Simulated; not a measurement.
```yaml
crystal:
  lattice:
    - [4.46438, 0.00000, 0.00000]
    - [0.00000, 4.46438, 0.00000]
    - [0.00000, 0.00000, 20.39272]
  atoms:
    - { symbol: O, position: [0.00000, 0.00000, 0.19615] }
    - { symbol: Cs, position: [0.50000, 0.50000, 0.22904] }
    - { symbol: O, position: [0.00000, 0.00000, 0.26192] }
    - { symbol: O, position: [0.50000, 0.50000, 0.37008] }
    - { symbol: Cs, position: [0.00000, 0.00000, 0.40691] }
    - { symbol: O, position: [0.50000, 0.50000, 0.43607] }
    - { symbol: C, position: [0.00000, 0.00000, 0.55463] }
```

Not relaxed (largest force 0.7 eV/Å).

Level of theory: DFT PBE, scalar-relativistic, plane waves, PAW.

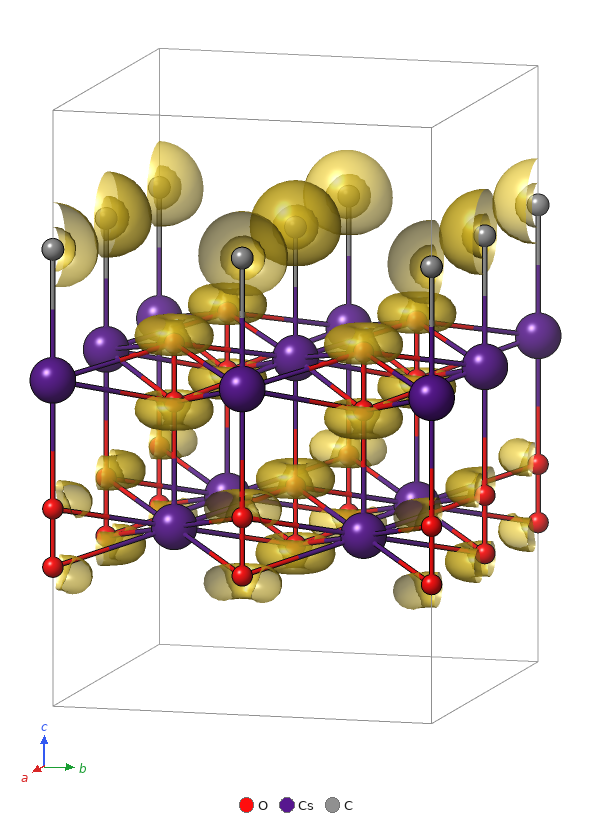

Cs₂CO₄ (slab). Isosurface of the ELF at 0.8 (yellow), seen slightly off an axis. Only the valence region is drawn (cores and ρ < 0.01 e/Å³ removed). Sticks mark near contacts.

Core electrons are frozen (PAW), and the valence fields are smoothed inside the atomic spheres.

Q: Describe the localisation domains.

A: The ELF exceeds this value in one region wrapped around C (its valence shell) and four regions wrapped around O (the valence shell of each), counted in one cell of 7 atoms. Counts are for one cell; the picture repeats the cell along the surface. Profiles from the grid: O–O (1.34 Å): the ELF peaks at about 0.75 between the atoms. Cs–O (2.88 Å): the ELF is about 0.15 at the midpoint and 0.05 at its lowest between the atoms: no localised pair shows between them.

Timing: the PBE relaxation behind this (7 atoms in its input) needed 44 s (wall time) on one thread of Intel Xeon Platinum 8259CL (Skylake/Cascade Lake), with a peak memory of 0.59 GiB. Launch command: `dft run input.yaml --threads 1 --pin off --max-ram 3072MiB --backend cpu --events-out ev --progress --plain --runs-dir out`. The host was shared, so the time is rough. The program was a development build.
